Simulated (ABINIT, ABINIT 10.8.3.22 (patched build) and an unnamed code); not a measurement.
## CaF2 (Fluorite): one GW calculation in two programs

Wanted: a cross-check of GW on CaF2 (Fluorite) between programs and kinds of potentials.

Main program and level: ABINIT 10.8.3.22 (patched build) and the unnamed code; LDA and many-body steps on it, plane waves.

## (1) Starting point

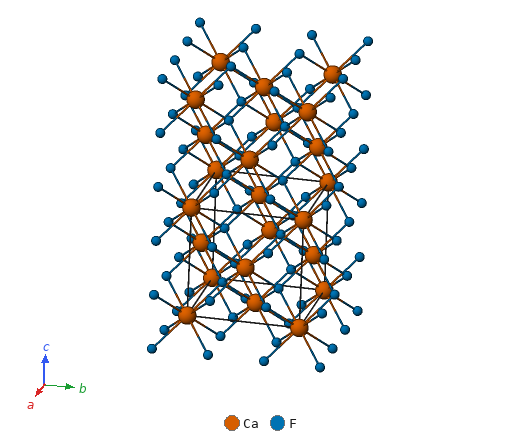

The cell as given, slightly off an axis (calcium orange, fluorine blue). 1×1×2 cells are drawn. This picture shows the conventional cell, with its axes. Some periodic images of atoms are drawn too.

The cell and positions come from the Crystallography Open Database and are kept as given unless a step says otherwise.

## (2) Empty states on the mesh, 4×4×4 mesh, 84 bands

This step: ABINIT 10.8.3.22 (patched build); DFT, LDA, plane waves, norm-conserving pseudopotentials.

The sums over transitions need many empty states on a uniform mesh; this step solves for them.

run.abi

```
acell 3*1.0 Angstrom
rprim 
  0.000000000000 2.731000000000 2.731000000000
  2.731000000000 0.000000000000 2.731000000000
  2.731000000000 2.731000000000 -0.000000000000
ntypat 2
znucl 20 9
natom 3
typat 1 2 2
xred 
  0.000000000000 0.000000000000 0.000000000000
  0.250000000000 0.250000000000 0.250000000000
  0.750000000000 0.750000000000 0.750000000000
pp_dirpath "pseudos"
pseudos "Ca.upf, F.upf"
ecut 36
ngkpt 4 4 4
nshiftk 1
shiftk 0 0 0
kptopt 1
chksymbreak 0
iscf -2
irdden 1
istwfk *1
nband 84
nbdbuf 6
tolwfr 1e-09
nstep 60
prtvol 0
indata_prefix "in"
outdata_prefix "out"
tmpdata_prefix "tmp"
```

Launch:

```bash
$ abinit run.abi > log
```

Numbers of over 12 decimals in the logs are rounded to 6 here.

Log:

```text
.Version 10.8.3.22 of ABINIT. v10.8.2 released Aug 2026.

 Symmetries : space group Fm -3 m (#225); Bravais cF (face-center cubic)
[... echo of the input left out ...]
== DATASET  1 ==================================================================
-   mpi_nproc: 1, omp_nthreads: -1 (-1 if OMP is not activated)

--- !DatasetInfo
iteration_state: {dtset: 1, }
dimensions: {natom: 3, nkpt: 8, mband: 84, nsppol: 1, nspinor: 1, nspden: 1, mpw: 2874, }
cutoff_energies: {ecut:  36.0, pawecutdg:  -1.0, }
[...]
2.26670    2.27316    2.27316    2.57127    2.57127    2.57127    2.59165    2.59165
   2.59165    2.70630    2.70630    2.72428    2.84732    2.84732    2.84732    2.91800
   2.99421    2.99421    2.99421    3.14889
 prteigrs : prtvol=0 or 1, do not print more k-points.

== END DATASET(S) ==============================================================
================================================================================

 -outvars: echo values of variables after computation  --------
            nband          84
             nkpt           8
          spgroup         225
 [... the other variables as echoed above ...]

 Calculation completed.
```

Run time: 39 s. Hardware: 1 MPI rank of Arm Neoverse V2, shared host; peak memory 0.09 GiB.

Numbers from this step:

```
gap                                                           : 6.948 eV
k of the valence top                                          : 0.5, 0.5, 0
k of the conduction bottom                                    : 0, 0, 0
least direct gap                                              : 7.206 eV
k points computed                                             : 8
lowest point of the top converged band, above the valence top : 73.3676 eV
```

On this mesh the gap is 6.948 eV.

The density comes from a self-consistent run that is not shown.

## (3) Screening, 4×4×4 mesh, 38 bands, screening to 114.3 eV

The RPA dielectric matrix is built and inverted for each q.

This step: RPA screening on LDA, plane waves, norm-conserving pseudopotentials.

run.abi: that of step 2 with these lines changed.

```diff
@@ -21,10 +21,11 @@
 chksymbreak 0
-iscf -2
-irdden 1
 istwfk *1
-nband 84
-nbdbuf 6
-tolwfr 1e-09
-nstep 60
-prtvol 0
+occopt 1
+irdwfk 1
+optdriver 3
+nband 38
+ecuteps 4.2
+inclvkb 2
+awtr 1
+symchi 1
 indata_prefix "in"
```

Launch:

```bash
$ abinit run.abi > log
```

Log:

```text
.Version 10.8.3.22 of ABINIT. v10.8.2 released Aug 2026.

 Symmetries : space group Fm -3 m (#225); Bravais cF (face-center cubic)
[... echo of the input left out ...]
== DATASET  1 ==================================================================
-   mpi_nproc: 1, omp_nthreads: -1 (-1 if OMP is not activated)

--- !DatasetInfo
iteration_state: {dtset: 1, }
dimensions: {natom: 3, nkpt: 8, mband: 38, nsppol: 1, nspinor: 1, nspden: 1, mpw: 2874, }
cutoff_energies: {ecut:  36.0, pawecutdg:  -1.0, }
electrons: {nelect:   2.40000000E+01, charge:   0.00000000E+00, occopt:   1.00000000E+00, tsmear:   1.00000000E-02, }

 SCREENING: Calculation of the susceptibility and dielectric matrices

 Based on a program developped by R.W. Godby, V. Olevano, G. Onida, and L. Reining.
 Incorporated in ABINIT by V. Olevano, G.-M. Rignanese, and M. Torrent.
.Using double precision arithmetic ; gwpc =  8

[... cell and pseudopotentials left out ...]
--------------------------------------------------------------------------------

 ==== K-mesh for the wavefunctions ====
 Number of points in the irreducible wedge :     8
[... list of points left out ...]
 Together with 48 symmetry operations and time-reversal symmetry
 yields    64 points in the full Brillouin Zone.

 ==== Q-mesh for the screening function ====
 Number of points in the irreducible wedge :     8
[... list of points left out ...]
 Together with 48 symmetry operations and time-reversal symmetry
 yields    64 points in the full Brillouin Zone.

 setmesh: FFT mesh size selected  =    25x   25x   25
          total number of points  =        15625

 vcoul_init : cutoff-mode = AUXILIARY_FUNCTION
 q-points for optical limit:   1
     1)      0.000010    0.000020    0.000030

- screening: taking advantage of time-reversal symmetry
- Maximum band index for partially occupied states nbvw = 12
- Remaining bands to be divided among processors   nbcw = 26
- Number of bands treated by each node ~26

 Number of electrons calculated from density =   24.0000; Expected =   24.0000
 average of density, n =  0.087301
 r_s =    1.3984
 omega_plasma =   28.5013 [eV]

 calculating chi0 at frequencies [eV] :
  1    0.000000E+00    0.000000E+00
  2    0.000000E+00    2.850135E+01

--------------------------------------------------------------------------------
  q-point number  1        q = ( 0.000000, 0.000000, 0.000000) [r.l.u.]
--------------------------------------------------------------------------------
[... chi0 elements left out ...]
 For q-point:  0.000010 0.000020 0.000030
  dielectric constant =   2.2212
  dielectric constant without local fields =   2.3798

  Average fulfillment of the sum rule on Im[epsilon] for q-point    1 :     30.26  [%]
[... wings left out ...]
  q-point number  2        q = ( 0.250000, 0.000000, 0.000000) [r.l.u.]
--------------------------------------------------------------------------------
[... chi0 elements left out ...]
  Average fulfillment of the sum rule on Im[epsilon] for q-point    2 :     47.45  [%]

 [... 6 further q-points ...]
```

Run time: 14 s. Hardware: 1 MPI rank; peak memory 0.18 GiB.

This step gave:

```
ε∞ with local fields, on this mesh, along the program's q direction : 2.221
the same without local fields                                       : 2.380
plasma frequency                                                    : 28.50 eV
plane waves in the screening matrix                                 : 113
```

Local fields lower ε∞ by 7 %. On a Γ-centred mesh this coarse the value itself is usually too large, while a short band sum pulls it down.

## (4) ABINIT, norm-conserving, Godby-Needs plasmon pole

The self-energy is evaluated for the states that the input lists, and the levels follow from it, in one-shot runs by the linearised quasiparticle equation.

This step: G0W0 on LDA, plane waves, norm-conserving pseudopotentials.

run.abi: that of step 3 with these lines changed.

```diff
@@ -24,8 +24,17 @@
 irdwfk 1
-optdriver 3
+optdriver 4
 nband 38
+gwcalctyp 0
+ecutsigx 36
+symsigma 1
+nkptgw 2
+kptgw 
+  0.5000000000 0.5000000000 0.0000000000
+  0.0000000000 0.0000000000 0.0000000000
+bdgw 
+  10 14
+  10 15
 ecuteps 4.2
-inclvkb 2
-awtr 1
-symchi 1
+irdscr 1
+ppmodel 1
 indata_prefix "in"
```

Launch:

```bash
$ abinit run.abi > log
```

Log:

```text
.Version 10.8.3.22 of ABINIT. v10.8.2 released Aug 2026.

 Symmetries : space group Fm -3 m (#225); Bravais cF (face-center cubic)
[... echo of the input left out ...]
== DATASET  1 ==================================================================
-   mpi_nproc: 1, omp_nthreads: -1 (-1 if OMP is not activated)

--- !DatasetInfo
iteration_state: {dtset: 1, }
dimensions: {natom: 3, nkpt: 8, mband: 38, nsppol: 1, nspinor: 1, nspden: 1, mpw: 2874, }
cutoff_energies: {ecut:  36.0, pawecutdg:  -1.0, }
electrons: {nelect:   2.40000000E+01, charge:   0.00000000E+00, occopt:   1.00000000E+00, tsmear:   1.00000000E-02, }

 SIGMA: Calculation of the GW corrections

 Based on a program developped by R.W. Godby, V. Olevano, G. Onida, and L. Reining.
 Incorporated in ABINIT by V. Olevano, G.-M. Rignanese, and M. Torrent.
.Using double precision arithmetic ; gwpc =  8

[... cell and pseudopotentials left out ...]
--------------------------------------------------------------------------------

 ==== K-mesh for the wavefunctions ====
 Number of points in the irreducible wedge :     8
[... list of points left out ...]
 Together with 48 symmetry operations and time-reversal symmetry
 yields    64 points in the full Brillouin Zone.

 ==== Q-mesh for screening function ====
 Number of points in the irreducible wedge :     8
[... list of points left out ...]
 Together with 48 symmetry operations and time-reversal symmetry
 yields    64 points in the full Brillouin Zone.

 vcoul_init : cutoff-mode = AUXILIARY_FUNCTION
 q-points for optical limit:   1
     1)      0.000010    0.000020    0.000030
 setmesh: FFT mesh size selected  =    40x   40x   40
          total number of points  =        64000

 Number of electrons calculated from density =   24.0000; Expected =   24.0000
 average of density, n =  0.087301
 r_s =    1.3984
 omega_plasma =   28.5013 [eV]

 === KS Band Gaps ===
  >>>> For spin  1
   Minimum direct gap =   7.2058 [eV], located at k-point      :   0.0000  0.0000  0.0000
   Fundamental gap    =   6.9483 [eV], Top of valence bands at :   0.5000  0.5000  0.0000
                                       Bottom of conduction at :   0.0000  0.0000  0.0000
 SIGMA fundamental parameters:
 PLASMON POLE MODEL  1
 number of plane-waves for SigmaX                 2741
 number of plane-waves for SigmaC and W            113
 number of plane-waves for wavefunctions          2741
 number of bands                                    38
 number of independent spin polarizations            1
 number of spinorial components                      1
 number of k-points in IBZ                           8
 number of q-points in IBZ                           8
 number of symmetry operations                      48
 number of k-points in BZ                           64
 number of q-points in BZ                           64
 number of frequencies for dSigma/dE                 9
 frequency step for dSigma/dE [eV]                0.25
 number of omega for Sigma on real axis              0
 max omega for Sigma on real axis  [eV]           0.00
 zcut for avoiding poles [eV]                     0.10

 EPSILON^-1 parameters (SCR file):
 dimension of the eps^-1 matrix on file            113
 dimension of the eps^-1 matrix used               113
 number of plane-waves for wavefunctions          2741
 number of bands                                    38
 number of q-points in IBZ                           8
 number of frequencies                               2
 number of real frequencies                          1
 number of imag frequencies                          1

 matrix elements of self-energy operator (all in [eV])

 Perturbative Calculation

--- !SelfEnergy_ee
iteration_state: {dtset: 1, }
kpoint     : [   0.500,    0.500,    0.000, ]
spin       : 1
KS_gap     :    7.900
QP_gap     :   12.824
Delta_QP_KS:    4.924
data: !SigmaeeData |
     Band     E0 <VxcDFT>   SigX SigC(E0)      Z dSigC/dE  Sig(E)    E-E0       E
       10   0.379 -22.250 -29.925   5.316   0.812  -0.231 -24.165  -1.915  -1.537
       11   0.379 -22.250 -29.925   5.316   0.812  -0.231 -24.165  -1.915  -1.537
       12   0.748 -22.832 -30.578   5.402   0.812  -0.231 -24.735  -1.903  -1.155
       13   8.648 -13.450  -7.309  -2.691   0.876  -0.142 -10.428   3.021  11.669
       14  10.204 -15.967  -8.353  -3.112   0.873  -0.145 -12.037   3.930  14.134

--- !SelfEnergy_ee
iteration_state: {dtset: 1, }
kpoint     : [   0.000,    0.000,    0.000, ]
spin       : 1
KS_gap     :    7.206
QP_gap     :   11.042
Delta_QP_KS:    3.836
data: !SigmaeeData |
     Band     E0 <VxcDFT>   SigX SigC(E0)      Z dSigC/dE  Sig(E)    E-E0       E
       10   0.490 -22.410 -30.152   5.339   0.812  -0.231 -24.362  -1.952  -1.462
       11   0.490 -22.410 -30.152   5.339   0.812  -0.231 -24.362  -1.952  -1.462
       12   0.490 -22.410 -30.152   5.339   0.812  -0.231 -24.362  -1.952  -1.462
       13   7.696 -10.137  -5.238  -2.783   0.890  -0.123  -8.253   1.884   9.580
       14   9.815 -14.791  -7.132  -3.185   0.875  -0.143 -10.879   3.913  13.727
       15   9.815 -14.791  -7.132  -3.185   0.875  -0.143 -10.879   3.913  13.727

== END DATASET(S) ==============================================================
================================================================================

 -outvars: echo values of variables after computation  --------
           etotal      0.0000000000E+00
            nband          38
             nkpt           8
          spgroup         225
 [... the other variables as echoed above ...]

 Calculation completed.
```

Wall time 5.2 s (1 MPI rank); peak memory 0.21 GiB.

This step gave:

```
G0W0 gap on the points computed              : 10.73 eV
starting gap on the mesh                     : 6.948 eV
k of the valence top                         : 0.5, 0.5, 0
k of the conduction bottom                   : 0, 0, 0
Z at the valence top                         : 0.812
Z at the conduction bottom                   : 0.89
least direct G0W0 gap on the computed points : 11.04 eV
```

The gap on the mesh goes from 6.95 eV to 10.73 eV, a correction of +3.79 eV.

## (5) Screening, 4×4×4 mesh, 38 bands, screening to 114.3 eV

This step: RPA screening on LDA, plane waves, norm-conserving pseudopotentials.

run.abi: that of step 4 with these lines changed.

```diff
@@ -24,17 +24,14 @@
 irdwfk 1
-optdriver 4
+optdriver 3
 nband 38
-gwcalctyp 0
-ecutsigx 36
-symsigma 1
-nkptgw 2
-kptgw 
-  0.5000000000 0.5000000000 0.0000000000
-  0.0000000000 0.0000000000 0.0000000000
-bdgw 
-  10 14
-  10 15
 ecuteps 4.2
-irdscr 1
-ppmodel 1
+inclvkb 2
+awtr 1
+symchi 1
+gwcalctyp 2
+nfreqre 16
+freqremax 40 eV
+nfreqim 8
+spmeth 1
+nomegasf 120
 indata_prefix "in"
```

Launch:

```bash
$ abinit run.abi > log
```

Log:

```text
.Version 10.8.3.22 of ABINIT. v10.8.2 released Aug 2026.

 Symmetries : space group Fm -3 m (#225); Bravais cF (face-center cubic)
[... echo of the input left out ...]
== DATASET  1 ==================================================================
-   mpi_nproc: 1, omp_nthreads: -1 (-1 if OMP is not activated)

--- !DatasetInfo
iteration_state: {dtset: 1, }
dimensions: {natom: 3, nkpt: 8, mband: 38, nsppol: 1, nspinor: 1, nspden: 1, mpw: 2874, }
cutoff_energies: {ecut:  36.0, pawecutdg:  -1.0, }
electrons: {nelect:   2.40000000E+01, charge:   0.00000000E+00, occopt:   1.00000000E+00, tsmear:   1.00000000E-02, }

 SCREENING: Calculation of the susceptibility and dielectric matrices

 Based on a program developped by R.W. Godby, V. Olevano, G. Onida, and L. Reining.
 Incorporated in ABINIT by V. Olevano, G.-M. Rignanese, and M. Torrent.
.Using double precision arithmetic ; gwpc =  8

[... cell and pseudopotentials left out ...]
--------------------------------------------------------------------------------

 ==== K-mesh for the wavefunctions ====
 Number of points in the irreducible wedge :     8
[... list of points left out ...]
 Together with 48 symmetry operations and time-reversal symmetry
 yields    64 points in the full Brillouin Zone.

 ==== Q-mesh for the screening function ====
 Number of points in the irreducible wedge :     8
[... list of points left out ...]
 Together with 48 symmetry operations and time-reversal symmetry
 yields    64 points in the full Brillouin Zone.

 setmesh: FFT mesh size selected  =    25x   25x   25
          total number of points  =        15625

 vcoul_init : cutoff-mode = AUXILIARY_FUNCTION
 q-points for optical limit:   1
     1)      0.000010    0.000020    0.000030

- screening: taking advantage of time-reversal symmetry
- Maximum band index for partially occupied states nbvw = 12
- Remaining bands to be divided among processors   nbcw = 26
- Number of bands treated by each node ~26

 Number of electrons calculated from density =   24.0000; Expected =   24.0000
 average of density, n =  0.087301
 r_s =    1.3984
 omega_plasma =   28.5013 [eV]

 calculating chi0 at frequencies [eV] :
  1    0.000000E+00    0.000000E+00
  2    2.666667E+00    0.000000E+00
  3    5.333333E+00    0.000000E+00
[...]
23    0.000000E+00    7.258797E+01
 24    0.000000E+00    1.022046E+02

--------------------------------------------------------------------------------
  q-point number  1        q = ( 0.000000, 0.000000, 0.000000) [r.l.u.]
--------------------------------------------------------------------------------
[... chi0 elements left out ...]
  [... further frequencies ...]

 No. of calculated frequencies >  15, stop printing
 For q-point:  0.000010 0.000020 0.000030
  dielectric constant =   2.2220
  dielectric constant without local fields =   2.3808

  Average fulfillment of the sum rule on Im[epsilon] for q-point    1 :     30.26  [%]
[... wings left out ...]
  q-point number  2        q = ( 0.250000, 0.000000, 0.000000) [r.l.u.]
--------------------------------------------------------------------------------
[... chi0 elements left out ...]
  [... further frequencies ...]

 No. of calculated frequencies >  15, stop printing
  Average fulfillment of the sum rule on Im[epsilon] for q-point    2 :     47.45  [%]

 [... 6 further q-points ...]
```

Elapsed: 19 s, on 1 MPI rank; peak memory 0.19 GiB.

Numbers from this step:

```yaml
eps_infinity_with_local_fields_on_this_mesh_along_the_program_s_q_direction: 2.222
the_same_without_local_fields: 2.381
plasma_frequency: 28.50 eV
plane_waves_in_the_screening_matrix: 113
```

(Continued in part 2 of 2.)

[Paths, hosts, dates, memory and timing lines, banners, echoed tables and standing remarks are left out of the program output.]

[Logs are printed without paths, hosts, clocks, repeated set-up lines and the standing remarks that a program may print on its own settings, such as how far it seeks lower states.]

[Runs of the session that timed out or met a known fault of the program may be left out.]

[Hosts, paths, dates, database ids (printed as entryN), source tags and the programs' standing remarks are cut or masked in the printed files.]

[G0W0 gaps are taken among the corrected bands and points alone; a level outside them can change the order at an edge.]

[Where the unnamed code stands beside ABINIT at settings called matched, ABINIT's density can come from a denser mesh and the files from another edition; pairs whose starting gaps differed by over 0.03 eV were left out, so agreement reads better than it is.]
